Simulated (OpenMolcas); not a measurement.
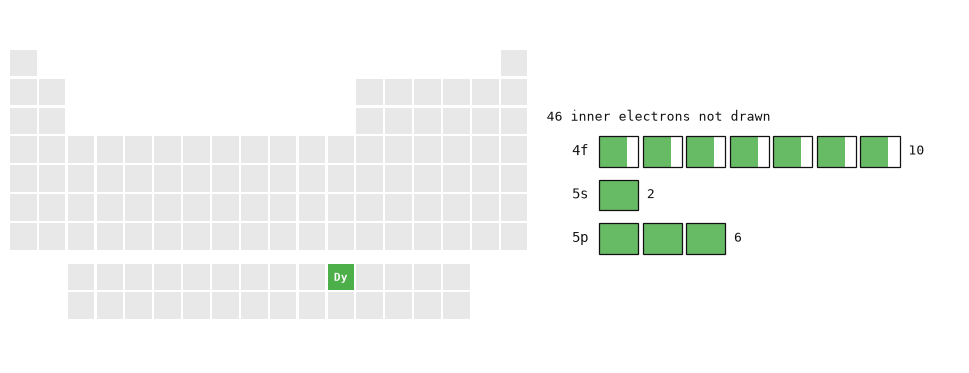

Fig. 1: Left, the place of dysprosium in the periodic table; right, the outer shells of the leading configuration of the lowest level: a box for each of the 2l + 1 orbitals, shaded by the share of the shell that is filled, with the electron count at the right.

**Run report: Dy²⁺, multiconfigurational calculation (part 1 of 2)**

System: Dy²⁺, among 6 point charges of −1 e at 2.48 Å, octahedron (Oh), whose field is part of the energies.
Method: state-averaged CASSCF, active space 10 electrons in the shell 4f, basis ANO-RCC-VDZP, DKH2 scalar Hamiltonian, spin-orbit coupling by RASSI with atomic mean-field integrals (OpenMolcas).

### Input file
```
&GATEWAY
Coord
1

Dy 0.0 0.0 0.0
Basis=ANO-RCC-VDZP
Group=XYZ
NoMove
AngMom=0.0 0.0 0.0
AMFI
XField
3 Angstrom 0
2.480000 0.000000 0.000000 -1.000000
0.000000 2.480000 0.000000 -1.000000
0.000000 0.000000 2.480000 -1.000000
&SEWARD
&RASSCF
FileOrb=start.orb
Symmetry=1
Spin=5
nActEl=10 0 0
Inactive=15 12
Ras2=0 7
CIRoot=35 35 1
SDav=35
CIMx=300
Iter=120 100
PrWF=0.3
OrbListing=Nothing
MaxOrb=0
>>> COPY $Project.JobIph JOB001
&RASSCF
FileOrb=start.orb
Symmetry=1
Spin=3
nActEl=10 0 0
Inactive=15 12
Ras2=0 7
CIRoot=162 162 1
SDav=210
CIMx=300
Iter=120 100
PrWF=0.3
OrbListing=Nothing
MaxOrb=0
CIOnly
>>> COPY $Project.JobIph JOB002
&RASSCF
FileOrb=start.orb
Symmetry=1
Spin=1
nActEl=10 0 0
Inactive=15 12
Ras2=0 7
CIRoot=162 162 1
SDav=196
CIMx=300
Iter=120 100
PrWF=0.3
OrbListing=Nothing
MaxOrb=0
CIOnly
>>> COPY $Project.JobIph JOB003
&RASSI
NrOfJobIphs=3 33 106 31
1 2 3 4 5 6 7 8 9 10 11 12 13 14 15 16 17 18 19 20 21 22 23 24 25 26 27
28 29 30 31 32 33
1 2 3 4 5 6 7 8 9 10 11 12 13 14 15 16 17 18 19 20 21 22 23 24 25 26 27
28 29 30 31 32 33 34 35 36 37 38 39 40 41 42 43 44 45 46 47 48 49 50 51
52 53 54 55 56 57 58 59 60 61 62 63 64 65 66 67 68 69 70 71 72 73 74 75
76 77 78 79 80 81 82 83 84 85 86 87 88 89 90 91 92 93 94 95 96 97 98 99
100 101 102 103 104 105 106
1 2 3 4 5 6 7 8 9 10 11 12 13 14 15 16 17 18 19 20 21 22 23 24 25 26 27
28 29 30 31
IphNames
JOB001
JOB002
JOB003
EJob
SpinOrbit
DIPRint=1.0
SOCoupling=1000.0
Subsets=2
Property=9
'ANGMOM' 1 'ANGMOM' 2 'ANGMOM' 3 'MLTPL  1' 1 'MLTPL  1' 2 'MLTPL  1' 3
'AMFI' 1 'AMFI' 2 'AMFI' 3
SOProperty=3
'ANGMOM' 1 'ANGMOM' 2 'ANGMOM' 3
```

The file start.orb holds starting orbitals from an earlier step. A driver script formed the levels outside the program, from RASSI's spin-orbit matrix and the active-space energies, averaged over the components of each term or state.

Launched with:
```bash
OMP_NUM_THREADS=1 MOLCAS_MEM=2252 MOLCAS_PROJECT=a pymolcas a.inp > a.log  # once for each step of the input, in one work folder
```

### The program's output (extracts)
```
--- SEWARD ---
Basis set label: DY.ANO-RCC...7S6P4D2F1G.

      Electronic valence basis set:
      ------------------
      Associated Effective Charge  66.000000 au
      Associated Actual Charge     66.000000 au
      Nuclear Model: Point charge

      Shell  nPrim  nBasis  Cartesian Spherical Contaminant
         s      25       7        X
         p      22       6        X
         d      15       4                 X
         f      11       2                 X
         g       4       1                 X
                  Relativistic Douglas-Kroll-Hess integrals:
                    - DKH order of Hamiltonian: 2
                    - DKH order of Properties : 0
                  Atomic mean-field integrals
--- RASSCF ---
Wave function specifications:
      -----------------------------

      Number of closed shell electrons          54
      Number of electrons in active shells      10
      Max number of holes in RAS1 space          0
      Max nr of electrons in RAS3 space          0
      Number of inactive orbitals               27
      Number of active orbitals                  7
      Number of secondary orbitals              34
      Spin quantum number                      2.0
      State symmetry                             1
Orbital specifications:
      -----------------------

      Symmetry species                           1   2
                                                ag  au
      Frozen orbitals                            0   0
      Inactive orbitals                         15  12
      Active orbitals                            0   7
      RAS1 orbitals                              0   0
      RAS2 orbitals                              0   7
      RAS3 orbitals                              0   0
      Secondary orbitals                        21  13
      Deleted orbitals                           0   0
      Number of basis functions                 36  32
      Number of CSFs                            35
      Number of root(s) required                35
      Iter CI   SX   CI       RASSCF       Energy    max ROT     max BLB   max BLB  Level Ln srch  Step   QN
          iter iter root      energy       change     param      element    value   shift minimum  type update
 Nr of preliminary CI iterations:   1
      Total energies have been shifted. Add               -12000.00 au
        1   1    9    0  -148.24308626    0.00E+00  -3.11E-02   14  27 2 -1.14E-01*  0.02   0.00    SX    NO
        2   1    8    0  -148.23827728    4.81E-03* -3.57E-02   16  29 2  1.36E-01*  0.00   0.00    SX    NO
        3   1    9    0  -148.22694949    1.13E-02*  4.46E-02   14  27 2 -1.67E-01*  0.08   0.00    SX    NO
        4   1    8    0  -148.21058643    1.64E-02* -5.38E-02   14  27 2  2.10E-01*  0.00   0.00    SX    NO
        5   1    9    0  -148.19021838    2.04E-02*  3.50E-02   14  27 2 -2.43E-01*  0.15   0.45    SX   YES
        6   1    8    0  -148.25625234   -6.60E-02*  6.17E-03   16  29 2  4.81E-02*  0.00   0.84    QN   YES
        7   1    8    0  -148.25881596   -2.56E-03*  5.38E-04   14  27 2 -3.90E-03*  0.00   0.93    QN   YES
        8   1    7    0  -148.25883575   -1.98E-05*  1.14E-04   13  21 1  1.26E-04*  0.00   1.00    QN   YES
        9   1    6    0  -148.25883579   -4.53E-08* -2.18E-05   16  25 2  1.55E-05   0.00   0.93    QN   YES
       10   1    4    0  -148.25883579   -1.50E-09   3.46E-07   12  25 1  2.86E-06   0.00   0.98    QN   YES
      Convergence after 10 iterations
       11   1    4    0  -148.25883579   -5.46E-12   3.46E-07   14  27 1  2.19E-07   0.00   0.98    QN   YES
      Natural orbitals and occupation numbers for root  1
      sym 2:   1.160115   1.000000   1.839885   1.160115   1.839885   1.839885   1.160115
      Natural orbitals and occupation numbers for root  2
      sym 2:   1.669963   1.633319   1.053192   1.306590   1.344770   1.545762   1.446404
      Natural orbitals and occupation numbers for root  3
      sym 2:   1.142207   1.704962   1.240173   1.368316   1.730779   1.600992   1.212571
::    RASSCF root number  1 Total energy: -12148.33395717
::    RASSCF root number  2 Total energy: -12148.33392476
::    RASSCF root number  3 Total energy: -12148.33392476
::    RASSCF root number  4 Total energy: -12148.33392476
::    RASSCF root number  5 Total energy: -12148.33390869
::    RASSCF root number  6 Total energy: -12148.33390869
::    RASSCF root number  7 Total energy: -12148.33336299
::    RASSCF root number  8 Total energy: -12148.33336299
::    RASSCF root number  9 Total energy: -12148.33336299
::    RASSCF root number 10 Total energy: -12148.33331113
::    RASSCF root number 11 Total energy: -12148.33331113
::    RASSCF root number 12 Total energy: -12148.33331113
::    RASSCF root number 13 Total energy: -12148.33322722
::    RASSCF root number 14 Total energy: -12148.25913126
::    RASSCF root number 15 Total energy: -12148.25913126
::    RASSCF root number 16 Total energy: -12148.25913126
::    RASSCF root number 17 Total energy: -12148.25885015
::    RASSCF root number 18 Total energy: -12148.25872560
::    RASSCF root number 19 Total energy: -12148.25872560
::    RASSCF root number 20 Total energy: -12148.25872560
::    RASSCF root number 21 Total energy: -12148.25832198
::    RASSCF root number 22 Total energy: -12148.21693806
::    RASSCF root number 23 Total energy: -12148.21693806
::    RASSCF root number 24 Total energy: -12148.21693806
::    RASSCF root number 25 Total energy: -12148.21605711
::    RASSCF root number 26 Total energy: -12148.21605711
::    RASSCF root number 27 Total energy: -12148.21564978
::    RASSCF root number 28 Total energy: -12148.21564978
::    RASSCF root number 29 Total energy: -12148.21564978
::    RASSCF root number 30 Total energy: -12148.21507858
--- RASSCF ---
Wave function specifications:
      -----------------------------

      Number of closed shell electrons          54
      Number of electrons in active shells      10
      Max number of holes in RAS1 space          0
      Max nr of electrons in RAS3 space          0
      Number of inactive orbitals               27
      Number of active orbitals                  7
      Number of secondary orbitals              34
      Spin quantum number                      1.0
      State symmetry                             1
Orbital specifications:
      -----------------------

      Symmetry species                           1   2
                                                ag  au
      Frozen orbitals                            0   0
      Inactive orbitals                         15  12
      Active orbitals                            0   7
      RAS1 orbitals                              0   0
      RAS2 orbitals                              0   7
      RAS3 orbitals                              0   0
      Secondary orbitals                        21  13
      Deleted orbitals                           0   0
      Number of basis functions                 36  32
      Number of CSFs                           210
      Number of root(s) required               162
      Iter CI   SX   CI       RASSCF       Energy    max ROT     max BLB   max BLB  Level Ln srch  Step   QN
          iter iter root      energy       change     param      element    value   shift minimum  type update
 Nr of preliminary CI iterations:   1
        1   1    0    0-12148.15764496    0.00E+00   0.00E+00   14  27 2 -9.90E-03*  0.00   0.00    SX    NO
      Natural orbitals and occupation numbers for root  1
      sym 2:   1.429147   1.435920   1.421254   1.416441   1.424078   1.437998   1.435163
      Natural orbitals and occupation numbers for root  2
      sym 2:   1.436683   1.435922   1.414076   1.423589   1.432790   1.439426   1.417515
      Natural orbitals and occupation numbers for root  3
      sym 2:   1.434962   1.436242   1.435707   1.417770   1.418662   1.431576   1.425081
::    RASSCF root number  1 Total energy: -12148.24501672
::    RASSCF root number  2 Total energy: -12148.24501672
::    RASSCF root number  3 Total energy: -12148.24501672
::    RASSCF root number  4 Total energy: -12148.24500999
::    RASSCF root number  5 Total energy: -12148.24500999
::    RASSCF root number  6 Total energy: -12148.24500999
::    RASSCF root number  7 Total energy: -12148.24490978
::    RASSCF root number  8 Total energy: -12148.24489099
::    RASSCF root number  9 Total energy: -12148.24489099
::    RASSCF root number 10 Total energy: -12148.24489099
::    RASSCF root number 11 Total energy: -12148.24487945
::    RASSCF root number 12 Total energy: -12148.24487945
::    RASSCF root number 13 Total energy: -12148.24485503
::    RASSCF root number 14 Total energy: -12148.24485503
::    RASSCF root number 15 Total energy: -12148.24485503
::    RASSCF root number 16 Total energy: -12148.22045675
::    RASSCF root number 17 Total energy: -12148.22045675
::    RASSCF root number 18 Total energy: -12148.22045675
::    RASSCF root number 19 Total energy: -12148.22036662
::    RASSCF root number 20 Total energy: -12148.22036662
::    RASSCF root number 21 Total energy: -12148.22036662
::    RASSCF root number 22 Total energy: -12148.21998081
::    RASSCF root number 23 Total energy: -12148.21998081
::    RASSCF root number 24 Total energy: -12148.21989104
::    RASSCF root number 25 Total energy: -12148.21989104
::    RASSCF root number 26 Total energy: -12148.21989104
::    RASSCF root number 27 Total energy: -12148.21075703
::    RASSCF root number 28 Total energy: -12148.21075703
::    RASSCF root number 29 Total energy: -12148.21074629
::    RASSCF root number 30 Total energy: -12148.21074629
--- RASSCF ---
Wave function specifications:
      -----------------------------

      Number of closed shell electrons          54
      Number of electrons in active shells      10
      Max number of holes in RAS1 space          0
      Max nr of electrons in RAS3 space          0
      Number of inactive orbitals               27
      Number of active orbitals                  7
      Number of secondary orbitals              34
      Spin quantum number                      0.0
      State symmetry                             1
Orbital specifications:
      -----------------------

      Symmetry species                           1   2
                                                ag  au
      Frozen orbitals                            0   0
      Inactive orbitals                         15  12
      Active orbitals                            0   7
      RAS1 orbitals                              0   0
      RAS2 orbitals                              0   7
      RAS3 orbitals                              0   0
      Secondary orbitals                        21  13
      Deleted orbitals                           0   0
      Number of basis functions                 36  32
      Number of CSFs                           196
      Number of root(s) required               162
      Iter CI   SX   CI       RASSCF       Energy    max ROT     max BLB   max BLB  Level Ln srch  Step   QN
          iter iter root      energy       change     param      element    value   shift minimum  type update
 Nr of preliminary CI iterations:   1
        1   1    0    0-12148.08249524    0.00E+00   0.00E+00   14  27 2 -1.70E-02*  0.00   0.00    SX    NO
      Natural orbitals and occupation numbers for root  1
      sym 2:   1.643238   1.208533   1.354392   1.460383   1.441028   1.620798   1.271630
      Natural orbitals and occupation numbers for root  2
      sym 2:   1.701844   1.170328   1.319162   1.227503   1.575610   1.451561   1.553992
      Natural orbitals and occupation numbers for root  3
      sym 2:   1.588941   1.097092   1.677507   1.288594   1.310013   1.476509   1.561344
::    RASSCF root number  1 Total energy: -12148.19079916
::    RASSCF root number  2 Total energy: -12148.19079916
::    RASSCF root number  3 Total energy: -12148.19079916
::    RASSCF root number  4 Total energy: -12148.19079864
::    RASSCF root number  5 Total energy: -12148.19079864
::    RASSCF root number  6 Total energy: -12148.19076306
::    RASSCF root number  7 Total energy: -12148.19076306
::    RASSCF root number  8 Total energy: -12148.19076306
::    RASSCF root number  9 Total energy: -12148.19071824
::    RASSCF root number 10 Total energy: -12148.19071824
::    RASSCF root number 11 Total energy: -12148.19071824
::    RASSCF root number 12 Total energy: -12148.19057031
::    RASSCF root number 13 Total energy: -12148.19053172
::    RASSCF root number 14 Total energy: -12148.19053172
::    RASSCF root number 15 Total energy: -12148.19053172
::    RASSCF root number 16 Total energy: -12148.19051954
::    RASSCF root number 17 Total energy: -12148.19051954
::    RASSCF root number 18 Total energy: -12148.17478887
::    RASSCF root number 19 Total energy: -12148.17478887
::    RASSCF root number 20 Total energy: -12148.17478887
::    RASSCF root number 21 Total energy: -12148.17401986
::    RASSCF root number 22 Total energy: -12148.17401986
::    RASSCF root number 23 Total energy: -12148.16282875
::    RASSCF root number 24 Total energy: -12148.16239444
::    RASSCF root number 25 Total energy: -12148.16239444
::    RASSCF root number 26 Total energy: -12148.16239444
::    RASSCF root number 27 Total energy: -12148.16205928
::    RASSCF root number 28 Total energy: -12148.16205928
::    RASSCF root number 29 Total energy: -12148.16128861
::    RASSCF root number 30 Total energy: -12148.16128861
```

(Continued in part 2.) Outcome of the run: converged.

Timing: the OpenMolcas run behind this took 1.7 min (wall time) on one thread of Arm Neoverse N1. The host was shared with other jobs, which can slow a run.
